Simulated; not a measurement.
**Single-point calculation, with input and output: Pt**

Pt (1 atom in the cell), computed with DFT PBE, scalar-relativistic, plane waves, PAW, no spin polarisation.

The structure derives from an entry of the Crystallography Open Database. It belongs to a series of runs on one base structure; here: band edges of the strained film's bulk.

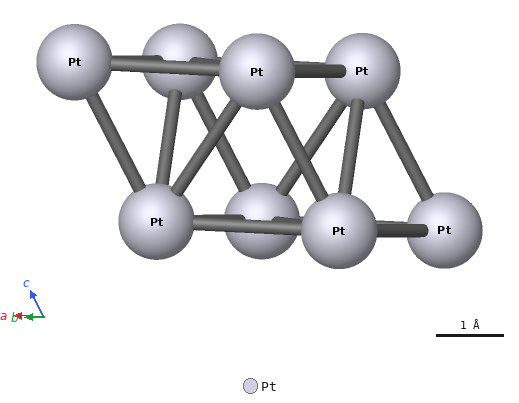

The input geometry (ball-and-stick view of the reduced cell, seen at an oblique angle). An atom can appear more than once, as a periodic image. Near neighbours in the periodic cell (some may lie outside the picture): Pt has 12 Pt at 2.77 to 2.91 Å.

Key numbers:

```csv
quantity,value
outcome,converged
space group (tolerance 0.01 Å),R-3m (166)
electrons treated,18
free energy,−12522.9875 eV
Fermi energy,21.367 eV
gap on the k-point mesh,none (metallic)
pressure,−5.81 GPa
largest force (length of the vector),under 0.001 eV/Å
hardware,"1 thread of Intel Xeon @ 2.70GHz, 189 GiB of memory available, shared host"
wall time,5.9 s
peak memory,0.42 GiB
```

Remarks:

Spin–orbit coupling is left out, which matters for Pt.

Input:
```yaml
crystal:
  lattice:
    - [2.9076477099, -8.96e-08, 0.0009499239]
    - [-1.4538239325, 2.5180969164, 0.0]
    - [1.4545417619, 0.8397800778, 2.2045941462]
  atoms:
    - { symbol: Pt, position: [0.0, 0.0, 0.0] }
basis:
  ecutwfc: 420
kpoints:
  mp_grid: { grid: [12, 12, 16] }
hamiltonian:
  xc: pbe
scf:
  occupations: { method: gaussian, width: 0.1 }
output:
  forces: true
  stress: true
  eigenvalues: true
```

Run as:
```bash
dft run input.yaml --threads 1 --pin off --max-ram 2560MiB --backend cpu --events-out ev --progress --plain --runs-dir out
```

Output:
```
Engine: dft, x86_64-unknown-linux-gnu
Pseudopotentials: kind: paw
Pseudopotential: Pt, paw, valence charge 18, recommended cutoff 420 eV (normal), Pt.paw
Functional definition: PBE
  parameter kappa = 0.804
  parameter beta = 0.06672455060314922
  exchange = pbe_x(kappa = kappa, mu = beta*pi^2/3)
  correlation = pbe_c(beta = beta)
Crystal: 1 atoms, lattice volume = 16.137 Å³
Basis set: ecut = 420 eV, 319 PW (Γ), exchange–correlation on 40×40×40 points (8 copies of the dense FFT grid, shifted against one another)
Bands: 13, of which v1, the nominal top of the filled ones, is band 9 counted from 1 (8 counted from 0)
Symmetry: 4 space group operations
Space group: C2/m (ITA 12), of the structure as read, at distance tolerance 2.5e-5 Å
k-points: 632 of 2304
Non-local potential: Pt, projectors of the file, l = 0: 3, l = 1: 2, l = 2: 2, l = 3: 1
PAW form: soft (Blöchl's): semilocal exchange-correlation on the pseudo side does not see the compensation charge
PAW one-centre angular grid: Pt, 590 points (default); XC on 64 Gauss nodes
Initial density: superposition of atomic densities (neutral atoms: chi_scale 0, normalization atom), corrected by the library's trained network
Initial wavefunctions: pseudopotential atomic-orbital guess
Functional: x = pbe(κ = 0.804, μ = 0.2195149727645171), c = pbe(β = 0.06672455060314922)
SCF iter   1: F=—  HF=-12522.986935 eV  |F-HF|=—  |Δ(HF+E_count)|=         —  Δρ=3.68e-3  dr2=3.72e-4  ethr=1.77e-3  ⟨swp⟩=5.0  Hψ=44429  notcnv=0
preconditioner: auto → none  [metal: Δε(μ)=0.005 eV  Ē_g=13.511 eV  σ=0.100 eV  W_gap=0.03  n_scr=6 (ndim 8)  ℏωp=29.2 eV  f_vac=0.000  D(μ)=1.69/eV (n_scr^D=20)  sad-step TF]
SCF iter   2: F=—  HF=-12522.987385 eV  |F-HF|=—  |Δ(HF+E_count)|=   4.50e-4  Δρ=2.02e-3  dr2=1.23e-4  ethr=2.07e-6  ⟨swp⟩=2.2  Hψ=16587  notcnv=0
SCF iter   3: F=—  HF=-12522.987542 eV  |F-HF|=—  |Δ(HF+E_count)|=   1.57e-4  Δρ=3.12e-4  dr2=1.51e-5  ethr=6.82e-7  ⟨swp⟩=2.0  Hψ=11266  notcnv=0
SCF iter   4: F=—  HF=-12522.987536 eV  |F-HF|=—  |Δ(HF+E_count)|=   5.89e-6  Δρ=9.59e-5  dr2=4.42e-7  ethr=8.37e-8  ⟨swp⟩=2.1  Hψ=11181  notcnv=0
iter 5 did not close the SCF: its close was put off for the readings that it lacked (scf_convergence_deferred on its scf_iter line)
SCF iter   5: F=-12522.987536 eV  HF=-12522.987536 eV  |F-HF|=8.08e-10  |Δ(HF+E_count)|=   8.49e-8  Δρ=1.59e-5  dr2=1.19e-8  ethr=2.45e-9  ⟨swp⟩=2.0  Hψ=11659  notcnv=0
SCF iter   6: F=-12522.987536 eV  HF=-12522.987536 eV  |F-HF|=1.40e-9  |Δ(HF+E_count)|=   2.21e-9  Δρ=4.80e-6  dr2=2.56e-9  ethr=6.62e-11  ⟨swp⟩=2.0  Hψ=26741  notcnv=0
SCF 1 converged in 6 iterations: F = -12522.987536 eV  dr2 = 2.56e-9
  greatest PAW one-centre occupation: 1.000 electrons in one spin orbital (limit 2), on the Pt atom at site 0 (counted from 0), in its partial waves of l = 0
```

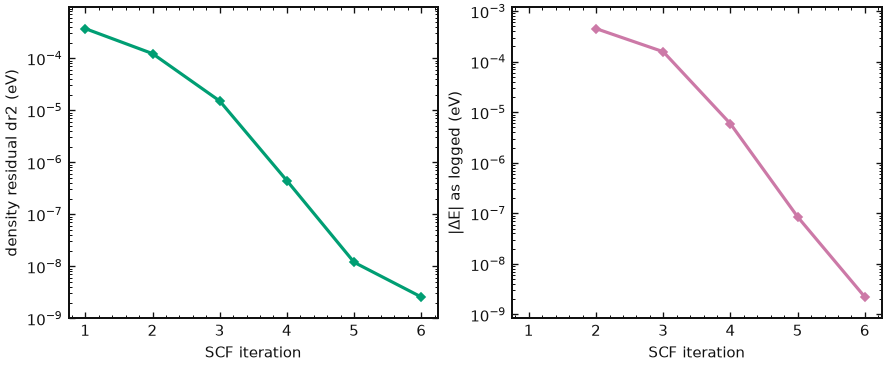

Convergence of the self-consistent field: density residual dr2 and size of the energy change against the SCF iteration. The residual falls at every step.

```
SCF converged after 6 iterations
Free energy (F): -12522.987536 eV
Harris-Foulkes:  -12522.987536 eV  (|F-HF|=1.40e-9)
Internal energy: -12522.979064 eV  (E = F + TS)
E sigma→0 (E₀):  -12522.983300 eV
Entropy (-TS):   -0.008472 eV (-8.472 meV/atom)
Fermi energy:    21.367119 eV
--- Per-component energies (eV) ---
  E_band       = -159.344226
  E_kinetic    = 636.169012
  E_local      = -1553.998712  (includes V_loc(G=0)·N_el)
  E_nonlocal   = 199.862189
  E_hartree    = 574.450698
  E_xc         = -261.207823
  E_vxc        = -302.063184  (∫ρ·V_xc dr)
  E_paw        = -9453.850959  (= ΣΔE_a)
  E_vpaw       = -288.217070  (= ΣTr[D̂ρ^β])
  E_aug_tail   = 0.000200  (compensation charges beyond the density's cutoff)
  E_ewald      = -2664.403669
  E_smearing   = -0.008472  (= −TS)
  E_closure    = 0.000000  (closes the sum)
  Σ components = -12522.987536   (vs F -12522.987536, Δ=0.00e0)
--- Forces (eV/Å), atoms counted from 1 ---
  atom   1  Pt     0.00000000     0.00000000     0.00000000
  max |Σ_I F_I| component: 0.00e0 eV/Å
--- Stress (GPa, compression-positive) ---
       -8.695875       0.030598       0.001998
        0.030598      -8.731207       0.001154
        0.001999       0.001154      -0.015432
  P = ⅓ Tr σ = -5.8142 GPa (-58.142 kbar)
--- Band table (eV; the first three rows and the last of 632) ---
  k-point 0: bands = ["-76.8949", "-30.9596", "-30.9073", "-30.9054", "11.8736", "17.6041", "17.6068", "18.5372", "19.9813", "19.9871", "36.0631", "39.9918", "39.9967"]
  k-point 1: bands = ["-76.8937", "-30.9770", "-30.9105", "-30.9086", "12.0419", "17.6965", "17.6989", "18.4383", "19.9136", "19.9192", "36.3310", "40.2185", "40.2231"]
  k-point 2: bands = ["-76.8900", "-31.0264", "-30.9195", "-30.9176", "12.5297", "17.9501", "17.9516", "18.1883", "19.7464", "19.7515", "37.0025", "39.4566", "40.8541"]
  k-point 631: bands = ["-76.8730", "-31.2797", "-30.9976", "-30.9393", "14.6263", "17.4291", "18.4852", "20.9687", "21.0822", "21.5272", "26.4581", "35.8837", "39.5625"]
```
